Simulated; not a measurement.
# CdF₂: the dielectric function

CdF₂ (space group Fm3̄m, No. 225), with a = 5.388 Å. The response was computed with PBE, for independent particles, on a mesh of 12 × 12 × 12 k-points with the bands interpolated in between, with Gaussian lines of 0.17 eV full width.

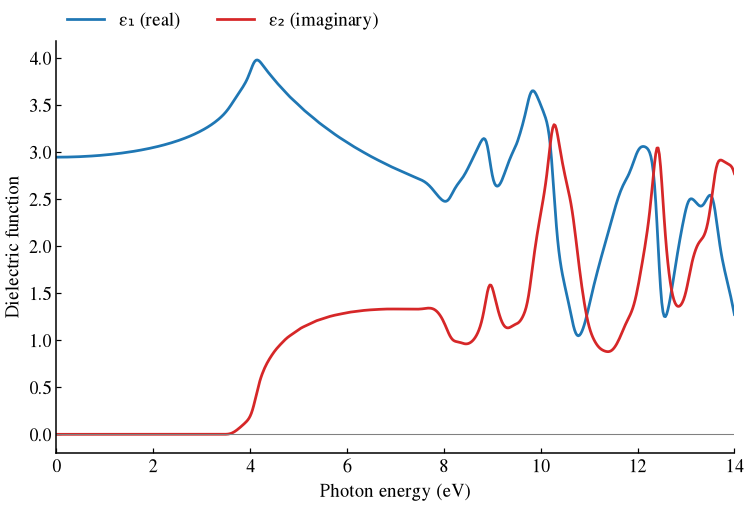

**What refractive index does the plot give for light well below the gap?** √2.95 = 1.72.

**At which photon energy is ε₂ largest?** At 10.3 eV.

Excitons are missing, so measured absorption is stronger near its onset. Local fields are left out too. The smallest gap of all, 3.10 eV, is indirect; the weak absorption that sets in there needs phonons and is missing here. PBE as a rule gives too small gaps, so direct absorption probably starts at a higher energy in the real crystal.

Cost of the run (SCF, optical response and bands, PBE, CdF2, 3 atoms, k-mesh 7×7×7, cutoff 420 eV, dense mesh 12×12×12): 5.9 s of wall time on 4 threads of AMD EPYC 9B45 (Zen 5), shared host.
